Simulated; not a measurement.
# Ca2FeH6: one candidate structure, part 2 of 3

Where does Ca2FeH6 go from the start given, structure listed in a database for this formula (Fm-3m, No. 225)?

DFT PBE, scalar-relativistic, plane waves, PAW. The steps go on from the part before.

## Step 3: Full relaxation

input.yaml reads:

```yaml
crystal:
  lattice:
    - [0.0, 3.49607755, 3.49607755]
    - [3.49607755, 0.0, 3.49607755]
    - [3.49607755, 3.49607755, 0.0]
  atoms:
    - { symbol: Ca, position: [0.25, 0.25, 0.25] }
    - { symbol: Ca, position: [0.75, 0.75, 0.75] }
    - { symbol: Fe, position: [0.0, 0.0, 0.0] }
    - { symbol: H, position: [0.77196735, 0.22803265, 0.22803265] }
    - { symbol: H, position: [0.22803265, 0.77196735, 0.77196735] }
    - { symbol: H, position: [0.22803265, 0.77196735, 0.22803265] }
    - { symbol: H, position: [0.77196735, 0.22803265, 0.77196735] }
    - { symbol: H, position: [0.22803265, 0.22803265, 0.77196735] }
    - { symbol: H, position: [0.77196735, 0.77196735, 0.22803265] }
basis:
  ecutwfc: 420
kpoints:
  mp_grid: { grid: [8, 8, 8] }
hamiltonian:
  xc: pbe
scf:
  occupations: { method: gaussian, width: 0.02 }
output:
  forces: true
  stress: true
  eigenvalues: true
  write_density: true
  write_potential: true
  elf: true
  volumetric_format: npy
relax:
  adjacent_minimum: "off"
  f_tol: 0.01
  max_steps: 80
  cell: { stress_tol: 0.05 }
```

Run with:

```
dft run input.yaml --threads 1 --pin off --max-ram 2560MiB --backend cpu --events-out ev --progress --plain --runs-dir out
```

What it wrote:

```text
Warning: RAYON_NUM_THREADS=1 ignored (pool sized by the plan → 1); use --threads N
Engine: dft, aarch64-unknown-linux-gnu
Pseudopotentials: kind: paw
Pseudopotential: Ca, paw, valence charge 10, recommended cutoff 420 eV (normal), Ca.paw
Pseudopotential: Fe, paw, valence charge 16, recommended cutoff 420 eV (normal), Fe.paw
Pseudopotential: H, paw, valence charge 1, recommended cutoff 420 eV (normal), H.paw
Functional definition: PBE
  parameter kappa = 0.804
  parameter beta = 0.06672455060314922
  exchange = pbe_x(kappa = kappa, mu = beta*pi^2/3)
  correlation = pbe_c(beta = beta)
Crystal: 9 atoms, lattice volume = 85.462 Å³
Basis set: ecut = 420 eV, 1687 PW (Γ), exchange–correlation on 72×72×72 points (8 copies of the dense FFT grid, shifted against one another)
Bands: 30, of which v1, the nominal top of the filled ones, is band 21 counted from 1 (20 counted from 0)
Symmetry: 48 space group operations
Space group: Fm-3m (ITA 225), of the structure as read, at distance tolerance 4.4e-5 Å
k-points: 29 of 512
Non-local potential: Ca, projectors of the file, l = 0: 3, l = 1: 2, l = 2: 2
Non-local potential: Fe, projectors of the file, l = 0: 3, l = 1: 2, l = 2: 3, l = 3: 1
Non-local potential: H, projectors of the file, l = 0: 2, l = 1: 1
PAW form: soft (Blöchl's): semilocal exchange-correlation on the pseudo side does not see the compensation charge
PAW one-centre angular grid: Ca, 110 points (default); XC on 64 Gauss nodes
PAW one-centre angular grid: Fe, 590 points (default); XC on 64 Gauss nodes
PAW one-centre angular grid: H, 110 points (default); XC on 64 Gauss nodes
Initial density: superposition of atomic densities (neutral atoms: chi_scale 0, normalization atom), corrected by the library's trained network
Initial wavefunctions: pseudopotential atomic-orbital guess
Functional: x = pbe(κ = 0.804, μ = 0.2195149727645171), c = pbe(β = 0.06672455060314922)
SCF iter   1: F=—  HF=-8214.334683 eV  |F-HF|=—  |Δ(HF+E_count)|=         —  Δρ=5.93e-3  dr2=2.03e-2  ethr=1.77e-3  ⟨swp⟩=8.0  Hψ=4559  notcnv=0  defer=2
preconditioner: auto → none  [insulator: Δε(μ)=1.470 eV  Ē_g=14.373 eV  σ=0.020 eV  W_gap=1.00  n_scr=14 (ndim 8)  ℏωp=22.0 eV  f_vac=0.007  D(μ)=0.00/eV (n_scr^D=0)  ε∞_Penn≈3.3]
SCF iter   2: F=—  HF=-8214.335157 eV  |F-HF|=—  |Δ(HF+E_count)|=   4.74e-4  Δρ=3.17e-3  dr2=3.19e-3  ethr=4.83e-5  ⟨swp⟩=2.2  Hψ=1284  notcnv=0  defer=90
SCF iter   3: F=—  HF=-8214.335196 eV  |F-HF|=—  |Δ(HF+E_count)|=   3.88e-5  Δρ=1.02e-3  dr2=1.43e-4  ethr=7.59e-6  ⟨swp⟩=2.3  Hψ=1081  notcnv=0  defer=90
SCF iter   4: F=—  HF=-8214.335259 eV  |F-HF|=—  |Δ(HF+E_count)|=   6.34e-5  Δρ=2.89e-4  dr2=3.07e-5  ethr=3.40e-7  ⟨swp⟩=2.9  Hψ=1365  notcnv=0  defer=90
SCF iter   5: F=—  HF=-8214.335253 eV  |F-HF|=—  |Δ(HF+E_count)|=   6.23e-6  Δρ=7.36e-5  dr2=5.41e-6  ethr=7.30e-8  ⟨swp⟩=3.0  Hψ=1389  notcnv=0  defer=90
SCF iter   6: F=—  HF=-8214.335253 eV  |F-HF|=—  |Δ(HF+E_count)|=   1.53e-7  Δρ=4.56e-5  dr2=2.36e-6  ethr=1.29e-8  ⟨swp⟩=1.0  Hψ=780  notcnv=0  defer=90
SCF iter   7: F=—  HF=-8214.335253 eV  |F-HF|=—  |Δ(HF+E_count)|=   2.07e-7  Δρ=1.96e-5  dr2=3.82e-7  ethr=5.62e-9  ⟨swp⟩=1.0  Hψ=781  notcnv=0  defer=90
SCF iter   8: F=-8214.335253 eV  HF=-8214.335253 eV  |F-HF|=3.28e-8  |Δ(HF+E_count)|=   3.11e-8  Δρ=6.02e-6  dr2=3.43e-8  ethr=2.38e-10  ⟨swp⟩=12.4  Hψ=5207  notcnv=0
SCF 1 converged in 8 iterations: F = -8214.335253 eV  dr2 = 3.43e-8
relax step   1: F+E_penalty+E_count = -8214.33525255 eV  Δ(F+E_penalty+E_count) = +0.000e0 eV  max|allowed force component| = 5.174e-2 eV/Å  Δτ_max = 0.0000 Å  P = +1.002 GPa  Ω = 85.462 Å³  (8 SCF iters, dr2 threshold 1.00e-7 eV, accepted)
Crystal: 9 atoms, lattice volume = 87.973 Å³
Basis set: ecut = 420 eV, 1759 PW (Γ), exchange–correlation on 72×72×72 points (8 copies of the dense FFT grid, shifted against one another)
Initial density: handed on by an earlier stage of this run
Initial wavefunctions: those handed on with the density
iter 1 solved again at ethr=1.57e-4 eV; its pass at ethr=3.10e-3 eV (dr2=6.59e-2 eV) is discarded
SCF iter   1: F=—  HF=-8214.336303 eV  |F-HF|=—  |Δ(HF+E_count)|=         —  Δρ=8.90e-3  dr2=6.74e-2  ethr=1.57e-4  ⟨swp⟩=1.6  Hψ=4473  notcnv=0
preconditioner: auto → none  [insulator: Δε(μ)=1.460 eV  Ē_g=14.308 eV  σ=0.020 eV  W_gap=1.00  n_scr=14 (ndim 8)  ℏωp=21.7 eV  f_vac=0.013  D(μ)=0.00/eV (n_scr^D=0)  ε∞_Penn≈3.3]
SCF iter   2: F=—  HF=-8214.442603 eV  |F-HF|=—  |Δ(HF+E_count)|=   1.06e-1  Δρ=3.71e-2  dr2=1.29e0  ethr=1.57e-4  ⟨swp⟩=3.9  Hψ=2058  notcnv=0  recentre
SCF iter   3: F=—  HF=-8214.330791 eV  |F-HF|=—  |Δ(HF+E_count)|=   1.12e-1  Δρ=2.63e-3  dr2=5.08e-3  ethr=1.57e-4  ⟨swp⟩=3.0  Hψ=2017  notcnv=0  defer=89
SCF iter   4: F=—  HF=-8214.330557 eV  |F-HF|=—  |Δ(HF+E_count)|=   2.35e-4  Δρ=4.02e-4  dr2=9.58e-5  ethr=1.21e-5  ⟨swp⟩=2.0  Hψ=1099  notcnv=0  defer=91
SCF iter   5: F=—  HF=-8214.330584 eV  |F-HF|=—  |Δ(HF+E_count)|=   2.69e-5  Δρ=2.48e-4  dr2=5.15e-5  ethr=2.28e-7  ⟨swp⟩=1.6  Hψ=841  notcnv=0  defer=91
SCF iter   6: F=-8214.330582 eV  HF=-8214.330582 eV  |F-HF|=8.83e-9  |Δ(HF+E_count)|=   1.42e-6  Δρ=7.17e-6  dr2=3.36e-8  ethr=2.14e-9  ⟨swp⟩=12.9  Hψ=6693  notcnv=0
SCF 2 converged in 6 iterations: F = -8214.330582 eV  dr2 = 3.36e-8
relax step   2: F+E_penalty+E_count = -8214.33058212 eV  Δ(F+E_penalty+E_count) = +4.670e-3 eV  max|allowed force component| = 4.957e-2 eV/Å  Δτ_max = 0.0119 Å  P = -0.758 GPa  Ω = 87.973 Å³  energy of the carried Pulay correction = -2.653e-3 eV  (6 SCF iters, dr2 threshold 9.00e-7 eV, rejected (line search))
Crystal: 9 atoms, lattice volume = 86.538 Å³
iter 1 solved again at ethr=9.58e-5 eV; its pass at ethr=3.10e-3 eV (dr2=4.02e-2 eV) is discarded
SCF iter   1: F=—  HF=-8214.340496 eV  |F-HF|=—  |Δ(HF+E_count)|=         —  Δρ=6.43e-3  dr2=3.90e-2  ethr=9.58e-5  ⟨swp⟩=2.0  Hψ=4386  notcnv=0
preconditioner: auto → none  [insulator: Δε(μ)=1.410 eV  Ē_g=14.325 eV  σ=0.020 eV  W_gap=1.00  n_scr=14 (ndim 8)  ℏωp=21.9 eV  f_vac=0.007  D(μ)=0.00/eV (n_scr^D=0)  ε∞_Penn≈3.3]
SCF iter   2: F=—  HF=-8214.337576 eV  |F-HF|=—  |Δ(HF+E_count)|=   2.92e-3  Δρ=1.97e-3  dr2=3.99e-3  ethr=9.29e-5  ⟨swp⟩=2.1  Hψ=1116  notcnv=0
SCF iter   3: F=—  HF=-8214.337231 eV  |F-HF|=—  |Δ(HF+E_count)|=   3.45e-4  Δρ=2.07e-4  dr2=2.74e-5  ethr=9.51e-6  ⟨swp⟩=2.0  Hψ=916  notcnv=0
SCF iter   4: F=—  HF=-8214.337241 eV  |F-HF|=—  |Δ(HF+E_count)|=   9.72e-6  Δρ=6.08e-5  dr2=1.96e-6  ethr=6.53e-8  ⟨swp⟩=2.0  Hψ=1121  notcnv=0
SCF iter   5: F=—  HF=-8214.337245 eV  |F-HF|=—  |Δ(HF+E_count)|=   4.07e-6  Δρ=9.29e-6  dr2=4.04e-8  ethr=4.67e-9  ⟨swp⟩=2.1  Hψ=970  notcnv=0
SCF iter   6: F=—  HF=-8214.337245 eV  |F-HF|=—  |Δ(HF+E_count)|=   8.76e-9  Δρ=2.29e-6  dr2=7.49e-9  ethr=9.63e-11  ⟨swp⟩=2.0  Hψ=1227  notcnv=0
SCF iter   7: F=—  HF=-8214.337245 eV  |F-HF|=—  |Δ(HF+E_count)|=   1.20e-9  Δρ=6.21e-7  dr2=5.94e-10  ethr=1.78e-11  ⟨swp⟩=2.0  Hψ=1125  notcnv=0
SCF iter   8: F=-8214.337245 eV  HF=-8214.337245 eV  |F-HF|=5.46e-12  |Δ(HF+E_count)|=  7.82e-11  Δρ=9.99e-8  dr2=8.75e-12  ethr=1.00e-12  ⟨swp⟩=6.4  Hψ=3582  notcnv=0
SCF 3 converged in 8 iterations: F = -8214.337245 eV  dr2 = 8.75e-12
relax step   3: F+E_penalty+E_count = -8214.33724490 eV  Δ(F+E_penalty+E_count) = -1.992e-3 eV  max|allowed force component| = 1.523e-2 eV/Å  Δτ_max = 0.0009 Å  P = -0.086 GPa  Ω = 86.538 Å³  energy of the carried Pulay correction = -1.146e-3 eV  (8 SCF iters, accepted)
Crystal: 9 atoms, lattice volume = 86.520 Å³
iter 1 solved again at ethr=3.76e-7 eV; its pass at ethr=3.10e-3 eV (dr2=1.58e-4 eV) is discarded
SCF iter   1: F=—  HF=-8214.337353 eV  |F-HF|=—  |Δ(HF+E_count)|=         —  Δρ=3.32e-4  dr2=1.57e-4  ethr=3.76e-7  ⟨swp⟩=1.8  Hψ=3409  notcnv=0
preconditioner: auto → none  [insulator: Δε(μ)=1.440 eV  Ē_g=14.334 eV  σ=0.020 eV  W_gap=1.00  n_scr=14 (ndim 8)  ℏωp=21.9 eV  f_vac=0.009  D(μ)=0.00/eV (n_scr^D=0)  ε∞_Penn≈3.3]
SCF iter   2: F=—  HF=-8214.337338 eV  |F-HF|=—  |Δ(HF+E_count)|=   1.51e-5  Δρ=1.51e-4  dr2=2.49e-5  ethr=3.74e-7  ⟨swp⟩=1.0  Hψ=870  notcnv=0
SCF iter   3: F=—  HF=-8214.337335 eV  |F-HF|=—  |Δ(HF+E_count)|=   2.62e-6  Δρ=9.57e-6  dr2=5.24e-8  ethr=5.92e-8  ⟨swp⟩=1.0  Hψ=870  notcnv=0
SCF iter   4: F=—  HF=-8214.337329 eV  |F-HF|=—  |Δ(HF+E_count)|=   6.45e-6  Δρ=4.82e-6  dr2=1.04e-8  ethr=1.25e-10  ⟨swp⟩=2.1  Hψ=1482  notcnv=0
iter 5 did not close the SCF: its close was put off for the readings that it lacked (scf_convergence_deferred on its scf_iter line)
SCF iter   5: F=-8214.337329 eV  HF=-8214.337329 eV  |F-HF|=2.31e-9  |Δ(HF+E_count)|=   1.33e-8  Δρ=2.02e-6  dr2=3.21e-9  ethr=2.49e-11  ⟨swp⟩=2.0  Hψ=1450  notcnv=0
SCF iter   6: F=-8214.337329 eV  HF=-8214.337329 eV  |F-HF|=6.09e-10  |Δ(HF+E_count)|=  9.73e-10  Δρ=7.83e-7  dr2=8.47e-10  ethr=7.64e-12  ⟨swp⟩=5.4  Hψ=4096  notcnv=0
SCF 4 converged in 6 iterations: F = -8214.337329 eV  dr2 = 8.47e-10
relax step   4: F+E_penalty+E_count = -8214.33732878 eV  Δ(F+E_penalty+E_count) = -8.388e-5 eV  max|allowed force component| = 4.541e-4 eV/Å  Δτ_max = 0.0014 Å  P = -0.002 GPa  Ω = 86.520 Å³  energy of the carried Pulay correction = -1.127e-3 eV  (6 SCF iters, dr2 threshold 1.87e-8 eV, accepted)
Initial wavefunctions: pseudopotential atomic-orbital guess (no wavefunctions were taken with the density)
iter 1 solved again at ethr=1.90e-5 eV; its pass at ethr=3.10e-3 eV (dr2=7.98e-3 eV) is discarded
SCF iter   1: F=—  HF=-8214.337479 eV  |F-HF|=—  |Δ(HF+E_count)|=         —  Δρ=2.90e-4  dr2=1.73e-6  ethr=1.90e-5  ⟨swp⟩=3.0  Hψ=5974  notcnv=0
eigensolver tolerance schedule: the retry pair's looser diagonalisation over-reported the residual by 4610.50 of it (diagonalisation noise at an unbounded share of the residual, at the tolerance the schedule requests for it); recorded, not acted on — ethr = c·dr2/N_el stays at c = 1.0e-1
preconditioner: auto → none  [insulator: Δε(μ)=1.437 eV  Ē_g=14.333 eV  σ=0.020 eV  W_gap=1.00  n_scr=14 (ndim 8)  ℏωp=21.9 eV  f_vac=0.009  D(μ)=0.00/eV (n_scr^D=0)  ε∞_Penn≈3.3]
SCF iter   2: F=—  HF=-8214.338267 eV  |F-HF|=—  |Δ(HF+E_count)|=   7.88e-4  Δρ=1.46e-4  dr2=4.74e-7  ethr=4.12e-9  ⟨swp⟩=3.1  Hψ=1799  notcnv=0
SCF iter   3: F=—  HF=-8214.338522 eV  |F-HF|=—  |Δ(HF+E_count)|=   2.55e-4  Δρ=6.79e-6  dr2=9.50e-9  ethr=1.13e-9  ⟨swp⟩=2.1  Hψ=1107  notcnv=0
SCF iter   4: F=—  HF=-8214.338523 eV  |F-HF|=—  |Δ(HF+E_count)|=   3.84e-7  Δρ=8.54e-7  dr2=1.59e-10  ethr=2.26e-11  ⟨swp⟩=2.0  Hψ=1136  notcnv=0
iter 5 did not close the SCF: its close was put off for the readings that it lacked (scf_convergence_deferred on its scf_iter line)
SCF iter   5: F=-8214.338523 eV  HF=-8214.338523 eV  |F-HF|=9.09e-12  |Δ(HF+E_count)|=   3.22e-9  Δρ=3.13e-7  dr2=4.80e-11  ethr=1.00e-12  ⟨swp⟩=2.0  Hψ=1190  notcnv=0
SCF iter   6: F=-8214.338523 eV  HF=-8214.338523 eV  |F-HF|=1.82e-12  |Δ(HF+E_count)|=  2.55e-11  Δρ=3.46e-8  dr2=3.55e-13  ethr=1.00e-12  ⟨swp⟩=4.2  Hψ=3492  notcnv=0
SCF 5 converged in 6 iterations: F = -8214.338523 eV  dr2 = 3.55e-13
relax step   5: F+E_penalty+E_count = -8214.33852274 eV  Δ(F+E_penalty+E_count) = -1.194e-3 eV  max|allowed force component| = 3.610e-4 eV/Å  Δτ_max = 0.0000 Å  P = +0.010 GPa  Ω = 86.520 Å³  stress off target by 1.01e-2 GPa  SCF on the basis re-selected at this cell (its energy is not comparable with the rows above)  (6 SCF iters)
basis re-selected at this cell: Δ(F+E_penalty+E_count) = -1.194e-3 eV, ΔP = +0.012 GPa vs the last step (what re-selecting the basis moved, of the pressure what is left beyond the Pulay correction that the steps carried, after the strain that the cell walked since its last selection, with what the two solves' SCF thresholds leave and, on support functions, any second-order correction that the steps lacked; it is no measure of the basis error at this ecutwfc). This SCF's stress stands 1.01e-2 GPa from its target on what of the cell is left free (relax.cell.stress_tol is 5.00e-2 GPa) and its largest allowed force component is 3.61e-4 eV/Å (relax.f_tol is 1.00e-2 eV/Å): within both
SCF converged after 6 iterations
Free energy (F): -8214.338523 eV
Harris-Foulkes:  -8214.338523 eV  (|F-HF|=1.82e-12)
Internal energy: -8214.338523 eV  (E = F + TS)
E sigma→0 (E₀):  -8214.338523 eV
Fermi energy:    7.566716 eV
--- Per-component energies (eV) ---
  E_band       = -648.999863
  E_kinetic    = 998.692794
  E_local      = -4963.635679  (includes V_loc(G=0)·N_el)
  E_nonlocal   = 344.760473
  E_hartree    = 1983.659267
  E_xc         = -451.873896
  E_vxc        = -571.410039  (∫ρ·V_xc dr)
  E_paw        = -3081.726189  (= ΣΔE_a)
  E_vpaw       = -424.720322  (= ΣTr[D̂ρ^β])
  E_aug_tail   = -0.005615  (compensation charges beyond the density's cutoff)
  E_ewald      = -3044.209679
  E_smearing   = -0.000000  (= −TS)
  E_closure    = -0.000000  (closes the sum)
  Σ components = -8214.338523   (vs F -8214.338523, Δ=0.00e0)
--- Forces (eV/Å), atoms counted from 1 ---
  atom   1  Ca     0.00000000     0.00000000    -0.00000000
  atom   2  Ca    -0.00000000    -0.00000000    -0.00000000
  atom   3  Fe    -0.00000000     0.00000000    -0.00000000
  atom   4  H      0.00036102     0.00000000     0.00000000
  atom   5  H     -0.00036102    -0.00000000    -0.00000000
  atom   6  H      0.00000000     0.00036102     0.00000000
  atom   7  H      0.00000000    -0.00036102    -0.00000000
  atom   8  H     -0.00000000    -0.00000000     0.00036102
  atom   9  H      0.00000000     0.00000000    -0.00036102
  max |Σ_I F_I| component: 5.15e-18 eV/Å
--- Stress (GPa, compression-positive) ---
        0.010061       0.000000       0.000000
        0.000000       0.010061       0.000000
        0.000000       0.000000       0.010061
  P = ⅓ Tr σ = 0.0101 GPa (0.101 kbar)
--- Band table (eV; the first three rows and the last of 29) ---
  k-point 0: bands = ["-78.6642", "-44.7496", "-44.7496", "-44.7496", "-33.0297", "-32.9703", "-14.1300", "-14.1300", "-14.1300", "-13.9545", "-13.9545", "-13.9545", "-0.6719", "3.4984", "3.4984", "3.8230", "3.8230", "3.8230", "6.7722", "6.7722", "6.7722", "9.6847", "9.6847", "11.6189", "13.0299", "13.0299", "13.0299", "13.6803", "13.6803", "13.6803"]
  k-point 1: bands = ["-78.6642", "-44.7496", "-44.7496", "-44.7496", "-33.0273", "-32.9725", "-14.1263", "-14.1241", "-14.1241", "-13.9658", "-13.9620", "-13.9620", "-0.5348", "3.4488", "3.4488", "3.6418", "3.9519", "3.9519", "6.7478", "6.7715", "6.7715", "9.6605", "9.6605", "11.9296", "12.4947", "12.7134", "12.7134", "12.9548", "12.9548", "12.9693"]
  k-point 2: bands = ["-78.6642", "-44.7497", "-44.7496", "-44.7496", "-33.0205", "-32.9787", "-14.1152", "-14.1070", "-14.1070", "-13.9951", "-13.9830", "-13.9830", "-0.1510", "3.1693", "3.3985", "3.3985", "4.2026", "4.2026", "6.6904", "6.7697", "6.7697", "9.6145", "9.6145", "11.4898", "11.9280", "12.0008", "12.0008", "12.2645", "12.2645", "13.2191"]
  k-point 28: bands = ["-78.6642", "-44.7497", "-44.7497", "-44.7497", "-32.9989", "-32.9989", "-14.2005", "-14.1915", "-14.0530", "-14.0530", "-13.9230", "-13.9206", "1.1970", "2.5129", "3.3825", "3.3825", "3.6507", "4.5108", "6.6834", "6.6834", "6.8481", "8.6588", "9.9649", "10.2120", "10.2120", "11.5796", "11.5796", "12.3266", "12.7008", "13.3436"]
--- Relaxed structure (4 steps of the walk, 3 accepted, 1 SCFs on fresh bases) ---
  F+E_penalty+E_count = -8214.33852274 eV   max|allowed force component| = 3.610e-4 eV/Å   (the final SCF, on the basis selected at the relaxed cell)
  cell:  # Å, volume = 86.5203 Å³
    - [-1.1464587074015077e-34, 3.510449623737237, 3.510449623737237]
    - [3.510449623737237, -9.394592185651245e-35, 3.510449623737237]
    - [3.510449623737237, 3.510449623737237, 1.9107645123358462e-35]
  atoms:
    - { symbol: Ca, position: [0.25, 0.25, 0.25] }
    - { symbol: Ca, position: [0.7500000000000001, 0.7500000000000001, 0.7500000000000001] }
    - { symbol: Fe, position: [-1.7228866684313287e-21, 8.614433342156868e-21, -1.72288666843141e-21] }
    - { symbol: H, position: [0.7720318365484675, 0.2279681634515327, 0.2279681634515327] }
    - { symbol: H, position: [0.22796816345153292, 0.7720318365484673, 0.7720318365484674] }
    - { symbol: H, position: [0.2279681634515327, 0.7720318365484675, 0.2279681634515327] }
    - { symbol: H, position: [0.7720318365484673, 0.22796816345153292, 0.7720318365484674] }
    - { symbol: H, position: [0.22796816345153273, 0.22796816345153273, 0.7720318365484675] }
    - { symbol: H, position: [0.7720318365484673, 0.7720318365484673, 0.22796816345153292] }
```

Wall time 31 s (1 thread of Arm Neoverse V1, shared host); peak memory 0.4 GiB.

The steps of the relaxation:

```
step  E - E(step 1) (eV/cell)  largest force component (eV/Å)  pressure (GPa)  volume (Å³)
   1                   0.0000                          0.0517            1.00        85.46
   2                   0.0047                          0.0496           -0.76        87.97
   3                  -0.0020                          0.0152           -0.09        86.54
   4                  -0.0021                          0.0005            0.00        86.52
   5                  -0.0033                          0.0004            0.01        86.52
```

Step 1 is the start. Step 5 repeats the geometry before it on a plane-wave basis chosen anew for that cell, so its energy need not be comparable with the rows above. Step 2 was tried and not accepted.

Lengths and angles in the start's conventional setting:

|  | before | after | change |
| --- | --- | --- | --- |
| a (Å) | 6.992 | 7.021 | +0.4 % |
| b (Å) | 6.992 | 7.021 | +0.4 % |
| c (Å) | 6.992 | 7.021 | +0.4 % |
| volume (Å³/atom) | 9.50 | 9.61 | +1.2 % |
| shortest distance (Å) | 1.594 | 1.601 | +0.4 % |
| space group (0.01 Å) | Fm-3m | Fm-3m | same |

Forces and stress were held to the start's 48 operations: a distortion of lower symmetry was not tested.

Axes a, b and c in the maps are those of this run's conventional cell (a, b, c = 7.021, 7.021, 7.021 Å).

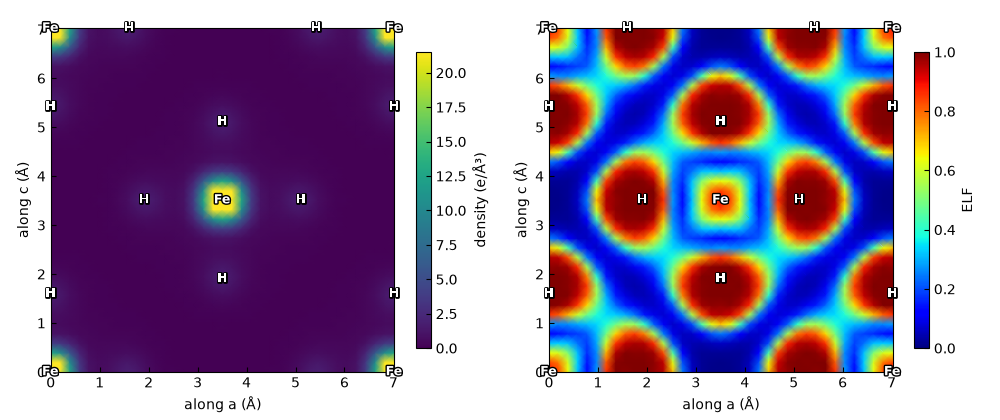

Density (left) and ELF (right) in a lattice plane of the grid's cell (edges 7.02 and 7.02 Å, at 0.000 of the third edge), which holds Fe and H. Only atoms in the plane are labelled; the density scale stops at 21.51 e/Å³. Both are smooth fields of the valence electrons: close to the nuclei they are not physical.

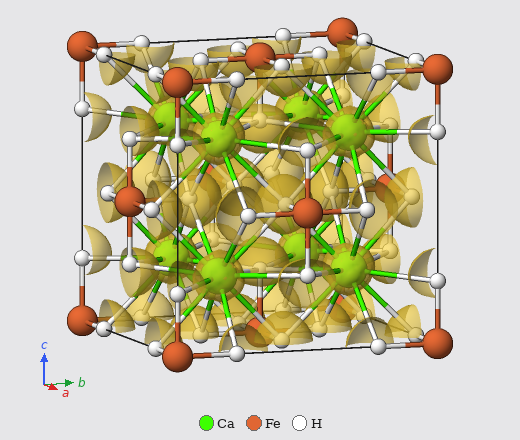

Surface of ELF = 0.85, drawn in one cell.

Outside the cores ELF peaks at 1.00 at H.

(Part 2 of 3 ends here.)
